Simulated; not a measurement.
# CHB (triplet): one geometry, many settings at a displaced geometry (v1)

Aim: run CHB (triplet) at one geometry under a spread of methods and options, and see what each costs and gives.

Computed with an electronic-structure code, Gaussian basis. Level: the settings change from run to run.

21 further runs of the same task are left out: 7 that didn't finish, 14 set aside as unsound or not needed. Runs told in other sessions of the task aren't counted.

## (1) What is computed

The geometry is a PBE0/def2-TZVP stationary point (not a proven minimum) with its atoms shifted at random (size 0.040 Å).

3 atoms, charge 0, spin multiplicity 3.

Atoms are counted from 1 here; the program's logs count them from 0.

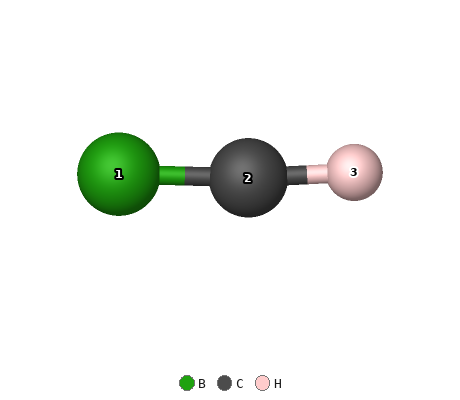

The structure; boron green, carbon dark grey, hydrogen pink; atoms are numbered from 1 in the order of the file.

## (2) CISDT/STO-3G

Input file in.yaml:

```yaml
crystal:
  periodic: [false, false, false]
  atoms:
    - {symbol: B, position_ang: [-0.015433, -0.009008, 1.280840]}
    - {symbol: C, position_ang: [-0.016266, -0.025151, -0.083712]}
    - {symbol: H, position_ang: [0.031698, 0.034159, -1.197128]}
basis:
  gaussian: {orbitals: STO-3G}
magnetization: {spin_polarized: false, initial_magnetization: 2}
correlation: {active_space: {ras: {orbitals: [3, 2, 4], electrons: 8, max_holes: 3, max_particles: 3}, fixed_orbitals: true}}
accuracy: high
```

Run with:

```
$ dft run in.yaml --threads 1 --pin off --events-out ev --progress --plain --max-ram 2393MiB
```

Log:

```text
Functional definition: HF
  name "HF"
  cite "Fock, Z. Phys. 61, 126 (1930) doi:10.1007/BF01340294"
  parent pbe
  exchange = exact_x
  correlation = 0
169 factors; integrals over basis functions are off by at most 6.4e-9 eV
mean field evaluation 1: about -1687.9024 eV, gradient 1.1e1 eV
mean field evaluation 2: about -1687.9150 eV, gradient 1.1e1 eV
mean field evaluation 4: about -1688.7488 eV, gradient 2.1e0 eV
mean field evaluation 8: about -1688.7959 eV, gradient 2.0e-1 eV
mean field evaluation 16: about -1690.2217 eV, gradient 2.6e-2 eV
mean field evaluation 32: about -1690.2203 eV, gradient 7.2e-3 eV
mean field evaluation 64: about -1690.2210 eV, gradient 4.5e-3 eV
mean field -1690.22169608 eV, -62.1145016577 hartree, gradient 8.7e-8 eV, S^2 2.000000; 9 other end points of the search recorded, 0 dependent functions left out
reference -1690.22169608 eV, -62.1145016577 hartree; 7, 5 occupied and 4, 6 virtual orbitals, 169 factors
state -1693.30901670 eV, -62.2279585976 hartree
Total energy: -1693.30901670 eV, -62.2279585976 hartree
```

It took 0.39 s on 1 thread of Arm Neoverse V1, shared host.

From the report: 3,026 determinants.

## (3) MP2 on UHF/def2-SVP

Input file in.yaml:

```yaml
crystal:
  periodic: [false, false, false]
  atoms:
    - {symbol: B, position_ang: [-0.015433, -0.009008, 1.280840]}
    - {symbol: C, position_ang: [-0.016266, -0.025151, -0.083712]}
    - {symbol: H, position_ang: [0.031698, 0.034159, -1.197128]}
basis:
  gaussian: {orbitals: def2-SVP, fitting: {mean_field: def2-universal-jkfit}}
magnetization: {spin_polarized: true, initial_magnetization: 2}
correlation: {method: mp2, electrons: all}
output: {forces: true}
```

Same command.

Log (excerpt; [...] marks lines left out):

```text
Functional definition: HF
  name "HF"
  cite "Fock, Z. Phys. 61, 126 (1930) doi:10.1007/BF01340294"
  parent pbe
[...]
168 factors; integrals over basis functions are off by at most 2.3e-1 eV
[...]
mean field -1711.73205948 eV, -62.9049929321 hartree, gradient 2.5e-6 eV, S^2 2.076285; 8 other end points of the search recorded, 0 dependent functions left out
reference -1711.73205948 eV, -62.9049929321 hartree; 7, 5 occupied and 26, 28 virtual orbitals, 168 factors
second order -4.32016907 eV of doubles, -0.00000000 eV of singles
[...]
Total energy: -1716.05222855 eV, -63.0637562173 hartree
Atom 0 at    -0.015433    -0.009008     1.280840 Å, force    -0.035819    -0.058928    -0.508789 eV/Å
Atom 1 at    -0.016266    -0.025151    -0.083712 Å, force     0.137822     0.196093    -0.848895 eV/Å
Atom 2 at     0.031698     0.034159    -1.197128 Å, force    -0.102004    -0.137165     1.357683 eV/Å
Dipole moment:     0.010614     0.015134    -0.062435 e Å
```

Wall time 0.45 s (1 thread of Arm Neoverse V1, shared host).

From the report: ⟨S²⟩ of the determinant 2.076 (pure triplet: 2.00).

## (4) CASSCF(4,6)/6-31G

Input file in.yaml:

```yaml
crystal:
  periodic: [false, false, false]
  atoms:
    - {symbol: B, position_ang: [-0.015433, -0.009008, 1.280840]}
    - {symbol: C, position_ang: [-0.016266, -0.025151, -0.083712]}
    - {symbol: H, position_ang: [0.031698, 0.034159, -1.197128]}
basis:
  gaussian: {orbitals: 6-31G}
magnetization: {spin_polarized: false, initial_magnetization: 2}
correlation: {active_space: {window: {electrons: 4, orbitals: 6}, states: [{multiplicity: 3, weights: [1, 1, 1]}, {multiplicity: 5, weights: [1]}], root: 2}}
output: {forces: true}
```

Same command.

Log (excerpt; [...] marks lines left out):

```text
Functional definition: HF
  name "HF"
  cite "Fock, Z. Phys. 61, 126 (1930) doi:10.1007/BF01340294"
  parent pbe
[...]
441 factors; integrals over basis functions are off by at most 1.0e-7 eV
[...]
mean field -1712.36907716 eV, -62.9284029003 hartree, gradient 1.5e-6 eV, S^2 2.000000; 9 other end points of the search recorded, 0 dependent functions left out
reference -1712.36907716 eV, -62.9284029003 hartree; 7, 5 occupied and 13, 15 virtual orbitals, 441 factors
state -1713.55560725 eV, -62.9720070767 hartree
state -1713.52336147 eV, -62.9708220661 hartree
state -1712.24270172 eV, -62.9237586885 hartree
state -1709.64871280 eV, -62.8284313538 hartree
[...]
Total energy: -1712.24270172 eV, -62.9237586885 hartree
Atom 0 at    -0.015433    -0.009008     1.280840 Å, force    -0.039339     0.021789     7.362815 eV/Å
Atom 1 at    -0.016266    -0.025151    -0.083712 Å, force     0.172114     0.156013    -9.197940 eV/Å
Atom 2 at     0.031698     0.034159    -1.197128 Å, force    -0.132775    -0.177802     1.835125 eV/Å
Dipole moment:     0.016204     0.016540    -0.696359 e Å
```

Run time: 1.1 s. Hardware: 1 thread of Arm Neoverse V1, shared host.

From the report: 225 determinants; active occupations (of the averaged states) 1.22, 1.21, 1.21, 0.30, 0.05, 0.01.

## (5) CCSD on UHF/STO-3G

Input file in.yaml:

```yaml
crystal:
  periodic: [false, false, false]
  atoms:
    - {symbol: B, position_ang: [-0.015433, -0.009008, 1.280840]}
    - {symbol: C, position_ang: [-0.016266, -0.025151, -0.083712]}
    - {symbol: H, position_ang: [0.031698, 0.034159, -1.197128]}
basis:
  gaussian: {orbitals: STO-3G}
magnetization: {spin_polarized: true, initial_magnetization: 2}
correlation: {method: ccsd, electrons: valence}
```

Launched as before.

Log (excerpt; [...] marks lines left out):

```text
Functional definition: HF
  name "HF"
  cite "Fock, Z. Phys. 61, 126 (1930) doi:10.1007/BF01340294"
  parent pbe
[...]
139 factors; integrals over basis functions are off by at most 7.0e-5 eV
[...]
mean field -1690.39334992 eV, -62.1208098198 hartree, gradient 1.4e-6 eV, S^2 2.169797; 14 other end points of the search recorded, 0 dependent functions left out
determinant -1690.39334992 eV, -62.1208098198 hartree, with singles and doubles -1693.33272156 eV, -62.2288297351 hartree
determinant -1690.39073414 eV, -62.1207136918 hartree, with singles and doubles -1693.33131678 eV, -62.2287781104 hartree
determinant -1689.18859559 eV, -62.0765359149 hartree, with singles and doubles -1691.36813415 eV, -62.1566324796 hartree
determinant -1684.91992480 eV, -61.9196651566 hartree, with singles and doubles -1686.52210169 eV, -61.9785440715 hartree
determinant -1690.39334992 eV, -62.1208098198 hartree, with singles and doubles -1693.33880461 eV, -62.2290532830 hartree
determinant -1690.39073414 eV, -62.1207136918 hartree, with singles and doubles -1693.33734712 eV, -62.2289997213 hartree
2 core orbitals not correlated: weight in the atoms' cores, before any rotation towards them, 1.000 or more for the frozen orbitals, at most 0.000 for the correlated occupied ones
reference -1690.39334992 eV, -62.1208098198 hartree; 5, 3 occupied and 4, 6 virtual orbitals, 139 factors
second order -2.07571399 eV of doubles, -0.00000000 eV of singles
cycle   1  -2.94545569 eV  change   -1.0e-6 eV  update   5.1e-6
WARN: the results are in doubt because among natural orbitals full CI differs from the method by -0.102 eV
Total energy: -1693.33880561 eV, -62.2290533199 hartree
In doubt: among natural orbitals full CI differs from the method by -0.102 eV
```

It took 0.73 s on 1 thread of Arm Neoverse V1, shared host.

From the report: ⟨S²⟩ of the determinant 2.170 (pure triplet: 2.00); correlation -2.9455 eV; T1 0.050; largest double amplitude 0.17. Mind the lines of doubt at the end of the log.

## (6) BCCD on ROHF/6-31G

Input file in.yaml:

```yaml
crystal:
  periodic: [false, false, false]
  atoms:
    - {symbol: B, position_ang: [-0.015433, -0.009008, 1.280840]}
    - {symbol: C, position_ang: [-0.016266, -0.025151, -0.083712]}
    - {symbol: H, position_ang: [0.031698, 0.034159, -1.197128]}
basis:
  gaussian: {orbitals: 6-31G, fitting: {mean_field: def2-universal-jkfit}}
magnetization: {spin_polarized: false, initial_magnetization: 2}
correlation: {method: bccd, electrons: all, diis_vectors: 12}
```

Launched as before.

Log (excerpt; [...] marks lines left out):

```text
Functional definition: HF
  name "HF"
  cite "Fock, Z. Phys. 61, 126 (1930) doi:10.1007/BF01340294"
  parent pbe
[...]
168 factors; integrals over basis functions are off by at most 3.3e-2 eV
[...]
mean field -1712.36868311 eV, -62.9283884190 hartree, gradient 2.2e-6 eV, S^2 2.000000; 11 other end points of the search recorded, 0 dependent functions left out
[...]
determinant -1712.36868311 eV, -62.9283884190 hartree, with singles and doubles -1715.97059720 eV, -63.0607563203 hartree
determinant -1712.36654183 eV, -62.9283097285 hartree, with singles and doubles -1715.96841351 eV, -63.0606760713 hartree
determinant -1711.37233772 eV, -62.8917734014 hartree, with singles and doubles -1714.61756697 eV, -63.0110333765 hartree
determinant -1711.22171581 eV, -62.8862381482 hartree, with singles and doubles -1714.88100015 eV, -63.0207143674 hartree
determinant -1712.36868311 eV, -62.9283884190 hartree, with singles and doubles -1715.97273287 eV, -63.0608348048 hartree
determinant -1712.36654183 eV, -62.9283097285 hartree, with singles and doubles -1715.97051341 eV, -63.0607532412 hartree
reference -1712.36868311 eV, -62.9283884190 hartree; 7, 5 occupied and 13, 15 virtual orbitals, 168 factors
second order -3.00682850 eV of doubles, -0.02484450 eV of singles
cycle   1  -3.59424035 eV  change    9.8e-3 eV  update   1.4e-2
[...]
cycle  10  -3.59206388 eV  change    3.5e-6 eV  update   7.1e-6
Total energy: -1715.96074699 eV, -63.0603943319 hartree
```

Run time: 0.88 s. Hardware: 1 thread of Arm Neoverse V1, shared host.

From the report: correlation -3.5921 eV; largest double amplitude 0.12.

## (7) CASSCF(4,5)/6-31G*

Edit in.yaml of step 6 so:

```diff
@@ -7,4 +7,5 @@
 basis:
-  gaussian: {orbitals: 6-31G, fitting: {mean_field: def2-universal-jkfit}}
+  gaussian: {orbitals: "6-31G*"}
 magnetization: {spin_polarized: false, initial_magnetization: 2}
-correlation: {method: bccd, electrons: all, diis_vectors: 12}
+correlation: {active_space: {window: {electrons: 4, orbitals: 5}}}
+output: {forces: true}
```

Launched as before.

Log (excerpt; [...] marks lines left out):

```text
Functional definition: HF
  name "HF"
  cite "Fock, Z. Phys. 61, 126 (1930) doi:10.1007/BF01340294"
  parent pbe
[...]
315 factors; integrals over basis functions are off by at most 1.2e-3 eV
[...]
mean field -1712.82465388 eV, -62.9451450358 hartree, gradient 1.4e-6 eV, S^2 2.000000; 9 other end points of the search recorded, 0 dependent functions left out
reference -1712.82465388 eV, -62.9451450358 hartree; 7, 5 occupied and 25, 27 virtual orbitals, 315 factors
state -1713.89949852 eV, -62.9846448479 hartree
[...]
Total energy: -1713.89949852 eV, -62.9846448479 hartree
Atom 0 at    -0.015433    -0.009008     1.280840 Å, force     0.001297     0.000552    -0.126483 eV/Å
Atom 1 at    -0.016266    -0.025151    -0.083712 Å, force     0.085081     0.105833    -1.917783 eV/Å
Atom 2 at     0.031698     0.034159    -1.197128 Å, force    -0.086379    -0.106385     2.044266 eV/Å
Dipole moment:     0.008630     0.011289    -0.143770 e Å
```

Run time: 0.87 s. Hardware: 1 thread of Arm Neoverse V1, shared host.

From the report: 100 determinants; active occupations 1.92, 1.00, 0.98, 0.08, 0.02.

## (8) CCSD(T) on ROHF/6-31G

Edit in.yaml of step 7 so:

```diff
@@ -7,5 +7,5 @@
 basis:
-  gaussian: {orbitals: "6-31G*"}
+  gaussian: {orbitals: 6-31G}
 magnetization: {spin_polarized: false, initial_magnetization: 2}
-correlation: {active_space: {window: {electrons: 4, orbitals: 5}}}
-output: {forces: true}
+correlation: {method: ccsd_t, electrons: outside_noble_gas}
+accuracy: high
```

Same command.

Log (excerpt; [...] marks lines left out):

```text
Functional definition: HF
  name "HF"
  cite "Fock, Z. Phys. 61, 126 (1930) doi:10.1007/BF01340294"
  parent pbe
[...]
463 factors; integrals over basis functions are off by at most 3.9e-9 eV
[...]
mean field -1712.36907718 eV, -62.9284029008 hartree, gradient 2.0e-8 eV, S^2 2.000000; 11 other end points of the search recorded, 0 dependent functions left out
[...]
determinant -1712.36907718 eV, -62.9284029008 hartree, with singles and doubles -1715.91002345 eV, -63.0585302761 hartree
determinant -1712.36693644 eV, -62.9283242301 hartree, with singles and doubles -1715.90784300 eV, -63.0584501463 hartree
determinant -1711.37253649 eV, -62.8917807061 hartree, with singles and doubles -1714.55644449 eV, -63.0087871671 hartree
determinant -1711.22196297 eV, -62.8862472314 hartree, with singles and doubles -1714.82018352 eV, -63.0184793977 hartree
determinant -1712.36907718 eV, -62.9284029008 hartree, with singles and doubles -1715.91219744 eV, -63.0586101688 hartree
determinant -1712.36693644 eV, -62.9283242301 hartree, with singles and doubles -1715.90998215 eV, -63.0585287584 hartree
2 core orbitals not correlated: weight in the atoms' cores, before any rotation towards them, 1.000 or more for the frozen orbitals, at most 0.000 for the correlated occupied ones
reference -1712.36907718 eV, -62.9284029008 hartree; 5, 3 occupied and 13, 15 virtual orbitals, 463 factors
second order -2.94287179 eV of doubles, -0.02469416 eV of singles
cycle   1  -3.54312385 eV  change   -3.6e-6 eV  update   5.6e-6
[...]
cycle  19  -3.54312679 eV  change   1.3e-10 eV  update  5.2e-10
perturbative correction -0.11431610 eV, -0.0042010392 hartree
Total energy: -1716.02652006 eV, -63.0628114477 hartree
```

Run time: 1.4 s. Hardware: 1 thread of Arm Neoverse V1, shared host.

From the report: correlation -3.6574 eV; T1 0.025; largest double amplitude 0.12.

## (9) CASSCF(6,5)/def2-SVP

Edit in.yaml of step 8 so:

```diff
@@ -7,5 +7,6 @@
 basis:
-  gaussian: {orbitals: 6-31G}
+  gaussian: {orbitals: def2-SVP, point_charges: [{charge: -0.50, position_ang: [2.913, 0.661, 0.645]}]}
 magnetization: {spin_polarized: false, initial_magnetization: 2}
-correlation: {method: ccsd_t, electrons: outside_noble_gas}
+hamiltonian: {pseudopotentials: {relativity: scalar}}
+correlation: {active_space: {window: {electrons: 6, orbitals: 5}, states: [{multiplicity: 3, weights: [1, 0.5]}, {multiplicity: 5, weights: [1]}]}}
 accuracy: high
```

The command is unchanged.

Log:

```text
Functional definition: HF
  name "HF"
  cite "Fock, Z. Phys. 61, 126 (1930) doi:10.1007/BF01340294"
  parent pbe
  exchange = exact_x
  correlation = 0
657 factors; integrals over basis functions are off by at most 2.4e-9 eV
mean field evaluation 1: about -1710.5927 eV, gradient 1.5e1 eV
mean field evaluation 2: about -1710.5949 eV, gradient 1.5e1 eV
mean field evaluation 4: about -1712.1642 eV, gradient 2.7e0 eV
mean field evaluation 8: about -1712.2246 eV, gradient 1.4e-3 eV
mean field evaluation 16: about -1712.2233 eV, gradient 1.4e-1 eV
mean field evaluation 32: about -1711.3661 eV, gradient 8.4e-1 eV
mean field -1712.22462069 eV, -62.9230942230 hartree, gradient 3.4e-8 eV, S^2 2.000000; 6 other end points of the search recorded, 0 dependent functions left out
reference -1712.22462069 eV, -62.9230942230 hartree; 7, 5 occupied and 26, 28 virtual orbitals, 657 factors
state -1712.85329955 eV, -62.9461977446 hartree
state -1712.06826588 eV, -62.9173482895 hartree
state -1709.35496491 eV, -62.8176363180 hartree
Total energy: -1711.29695896 eV, -62.8890032830 hartree
Relativity: scalar
```

Wall time 0.7 s (1 thread of Arm Neoverse V1, shared host).

From the report: 100 determinants; active occupations (of the averaged states) 2.00, 1.36, 1.20, 1.00, 0.44.

## (10) BCCD on UHF/STO-3G

Input file in.yaml:

```yaml
crystal:
  periodic: [false, false, false]
  atoms:
    - {symbol: B, position_ang: [-0.015433, -0.009008, 1.280840]}
    - {symbol: C, position_ang: [-0.016266, -0.025151, -0.083712]}
    - {symbol: H, position_ang: [0.031698, 0.034159, -1.197128]}
basis:
  gaussian: {orbitals: STO-3G}
magnetization: {spin_polarized: true, initial_magnetization: 2}
correlation: {method: bccd, electrons: outside_noble_gas}
output: {forces: true}
```

Same command.

Log (excerpt; [...] marks lines left out):

```text
Functional definition: HF
  name "HF"
  cite "Fock, Z. Phys. 61, 126 (1930) doi:10.1007/BF01340294"
  parent pbe
[...]
139 factors; integrals over basis functions are off by at most 7.0e-5 eV
[...]
mean field -1690.39334992 eV, -62.1208098198 hartree, gradient 1.4e-6 eV, S^2 2.169797; 14 other end points of the search recorded, 0 dependent functions left out
determinant -1690.39334992 eV, -62.1208098198 hartree, with singles and doubles -1693.33272156 eV, -62.2288297351 hartree
determinant -1690.39073414 eV, -62.1207136918 hartree, with singles and doubles -1693.33131678 eV, -62.2287781104 hartree
determinant -1689.18859559 eV, -62.0765359149 hartree, with singles and doubles -1691.36813415 eV, -62.1566324796 hartree
determinant -1684.91992480 eV, -61.9196651566 hartree, with singles and doubles -1686.52210169 eV, -61.9785440715 hartree
[...]
2 core orbitals not correlated: weight in the atoms' cores, before any rotation towards them, 1.000 or more for the frozen orbitals, at most 0.000 for the correlated occupied ones
reference -1690.39334992 eV, -62.1208098198 hartree; 5, 3 occupied and 4, 6 virtual orbitals, 139 factors
second order -2.07571399 eV of doubles, -0.00000000 eV of singles
cycle   1  -2.95184798 eV  change   -6.4e-3 eV  update   2.3e-2
[...]
cycle   7  -2.93074408 eV  change  -5.1e-10 eV  update  7.4e-10
WARN: the results are in doubt because among natural orbitals full CI differs from the method by -0.117 eV
[...]
Total energy: -1693.32409400 eV, -62.2285126782 hartree
Atom 0 at    -0.015433    -0.009008     1.280840 Å, force    -0.033073    -0.063737    -1.323793 eV/Å
Atom 1 at    -0.016266    -0.025151    -0.083712 Å, force     0.101255     0.158069     0.658636 eV/Å
Atom 2 at     0.031698     0.034159    -1.197128 Å, force    -0.068182    -0.094332     0.665157 eV/Å
Dipole moment:     0.004125     0.005445    -0.064259 e Å
In doubt: among natural orbitals full CI differs from the method by -0.117 eV
```

Wall time 1 s (1 thread of Arm Neoverse V1, shared host).

From the report: ⟨S²⟩ of the determinant 2.170 (pure triplet: 2.00); correlation -2.9307 eV; largest double amplitude 0.16. The program marks this result as in doubt; its last lines say why.

## (11) All runs side by side

Where basis and cores are those of an earlier FCI/6-31G run (-1716.0635 eV), and the records show the same count of frozen orbitals and kind of state, the miss against it is given; a blank cell means that this couldn't be shown. † marks a result that the program doubts.

```
                                                                               level         correlated  functions  energy (eV)  from FCI (meV)    time
                                                                        CISDT/STO-3G            valence         11   -1693.3090                  0.39 s
                                                                 MP2 on UHF/def2-SVP                all         33   -1716.0522                  0.45 s
                                    CASSCF(4,6)/6-31G (excited root 2 of an average)                            20   -1712.2427                   1.1 s
                                                                CCSD on UHF/STO-3G †            valence         11   -1693.3388                  0.73 s
                                                                  BCCD on ROHF/6-31G                all         20   -1715.9607                  0.88 s
                                                                  CASSCF(4,5)/6-31G*                            32   -1713.8995                  0.87 s
                                                               CCSD(T) on ROHF/6-31G  outside noble gas         20   -1716.0265            37.0   1.4 s
CASSCF(6,5)/def2-SVP (mean of several states, beside a point charge, relativity set)                            33   -1711.2970                   0.7 s
                                                                BCCD on UHF/STO-3G †  outside noble gas         11   -1693.3241                     1 s
```

## (12) Outcome

| quantity | value |
| --- | --- |
| runs | 9 |
| quickest | CISDT/STO-3G, 0.39 s |
| slowest | CCSD(T) on ROHF/6-31G, 1.4 s |

What this shows: Total energies in different bases, with other cores or another treatment of relativity can't be set against each other. CCSD(T) on ROHF/6-31G took 4 times as long as CISDT/STO-3G; the jobs differ in more than the method.
